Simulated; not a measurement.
# Structure of Ag₃F₈

Ag₃F₈ (space group P2₁/c, No. 14), with a = 4.728 Å, b = 11.029 Å, c = 6.827 Å and β = 129.2°. Cell and atoms were relaxed with LDA.

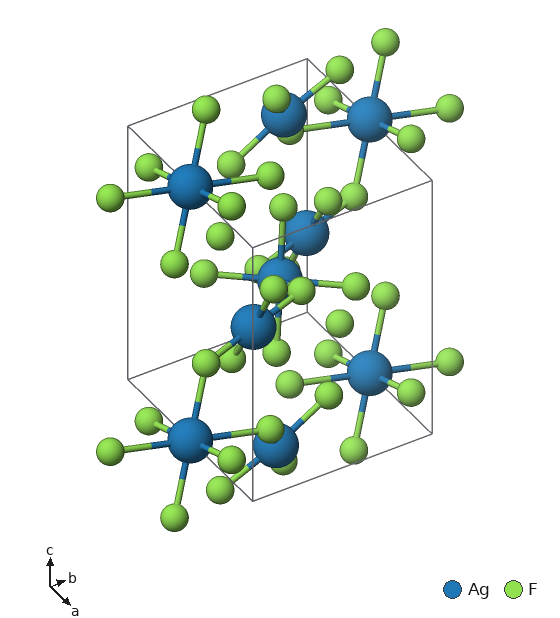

Thin lines mark the conventional cell. Atoms beyond the cell are drawn where they complete the neighbours of those inside.

Of the 6 Ag atoms in the cell, 4 have four F neighbours, 1.91–1.94 Å away, in a flat square. The other 2 have six F neighbours, four at 2.03–2.09 Å and two at 2.34 Å. The bonds link all atoms into one three-dimensional net.

The conventional cell holds 2 formula units in 275.8 Å³, which makes a density of 5.73 g/cm³. The structure is taken as given: this run doesn't tell whether it is the form that the compound takes at room conditions.

Measured cost: 15 min on 4 threads of Arm Neoverse V2, shared host (cell relaxation, LDA, spin-polarised, Ag3F8, 22 atoms, k-mesh 7×3×5, cutoff 420 eV).
